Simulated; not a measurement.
AlN

```xyz
8
Lattice="4.4255 0.0000 0.0000 0.0000 0.0000 -4.4255 0.0000 4.4255 0.0000" Properties=species:S:1:pos:R:3 pbc="T T T"
Al    2.2127    0.0000   -2.2127
Al    0.0000    2.2127   -2.2127
Al    0.0000    0.0000    0.0000
Al    2.2127    2.2127    0.0000
N     1.1064    1.1064   -3.3191
N     3.3191    3.3191   -3.3191
N     3.3191    1.1064   -1.1064
N     1.1064    3.3191   -1.1064
```

Space group F-43m; a structure from a database of computed crystals, not necessarily the ambient phase; computed pressure about −3 GPa in this cell.

These are results of Kohn-Sham DFT of a periodic cell, PBE, built-in PAW, not measurements.

The density is the valence pseudo-density of a PAW calculation; it isn't the true density close to the nuclei.

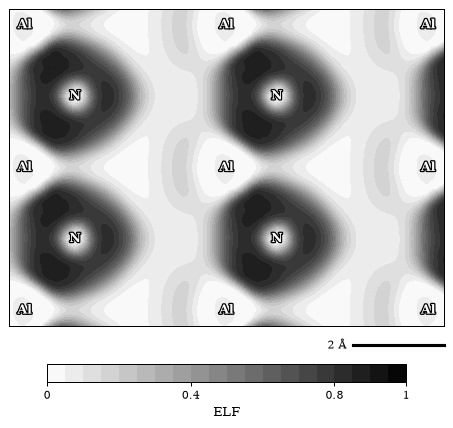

Figure 1. Electron localisation function on the (011) plane of the conventional cell.

> Describe what can be read from this map.

Atoms in the plane: Al and N. Al–N (1.92 Å): the ELF peaks at about 0.90 between the atoms; a shared but strongly polarised pair.

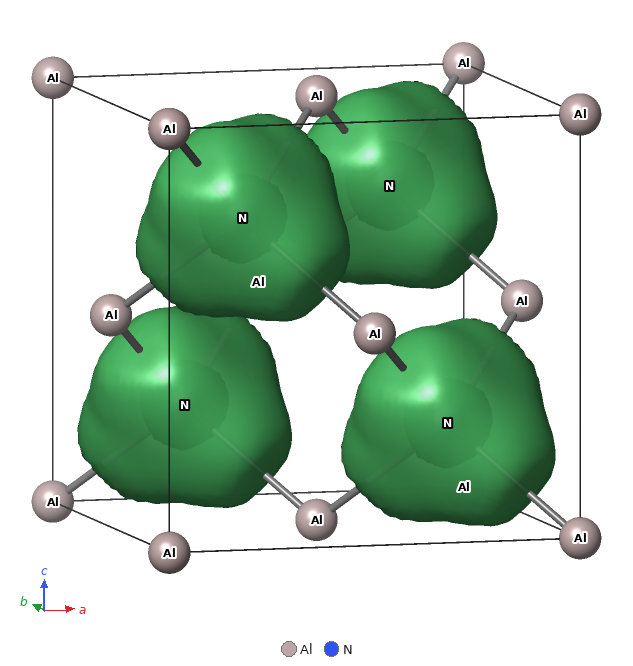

Figure 2. Isosurface of the electron localisation function at 0.7 (green), seen slightly off an axis. Core shells and regions of very low density are left out. Sticks mark near contacts.

> Describe the localisation domains.

The surface consists of four regions on N in which the atom's valence shell and bonds are merged, counted in one cell of 8 atoms. Regions shared between cells count once.

> Does the calculation give a band gap?

It is gapped, with a Kohn–Sham gap of 3.3 eV on the k-point mesh (the band edges may lie off the mesh, which would make the gap smaller).

The PBE single point behind this (2 atoms in its input) took 0.83 s (wall time) on 2 threads of Arm Neoverse V1, with a peak memory of 0.26 GiB. The command was `dft run input.yaml --threads 2 --pin off --max-ram 5120MiB --backend cpu --events-out ev --progress --plain --runs-dir out`. The host was shared with other jobs. The program was a development build.
